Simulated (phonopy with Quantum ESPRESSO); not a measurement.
# Atomic motion in the optical modes of Mg₂Ge

Mg₂Ge, cubic, space group Fm3̄m (No. 225), with a = 6.290 Å. The arrows show how the atoms move in two of the vibrations at the zone centre; half a period later all arrows turn round. Modes computed with LDA in Quantum ESPRESSO and phonopy from the forces in 1 × 1 × 1 supercells with displaced atoms (10 × 10 × 10 k-points for the unit cell).

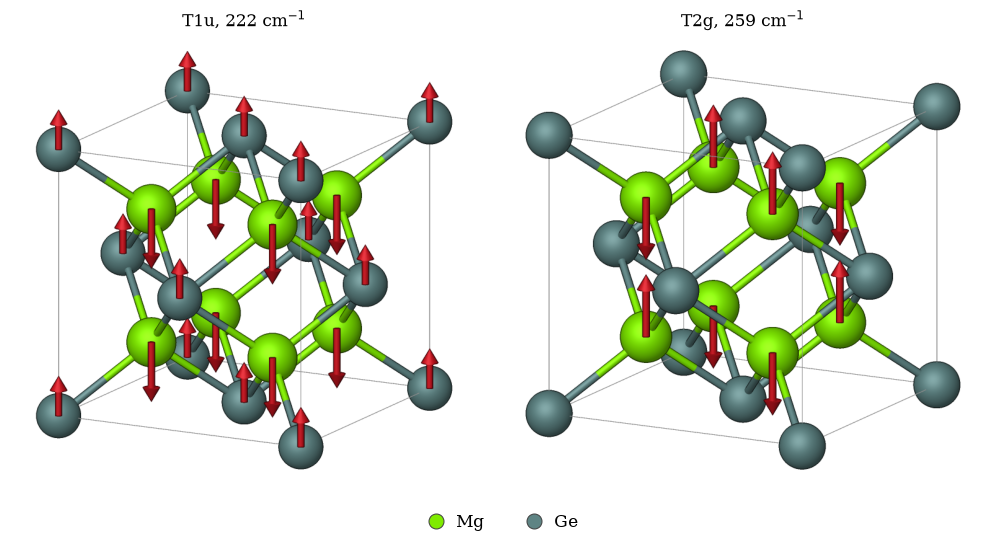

The T1u mode at 222 cm⁻¹ is threefold, so the motion can also point elsewhere; in it Mg has 60 % of the kinetic energy. The T2g mode at 259 cm⁻¹ is threefold, so the motion can also point elsewhere; in it only Mg atoms move.

The run (Quantum ESPRESSO, forces on displaced supercells, LDA, Mg2Ge, 3 atoms, k-mesh 10×10×10, supercell 1×1×1) took 4.6 min on 4 threads of Intel Xeon at 2.50GHz (Skylake/Cascade Lake), shared host.

[This study's Quantum ESPRESSO runs used version 7.5.]
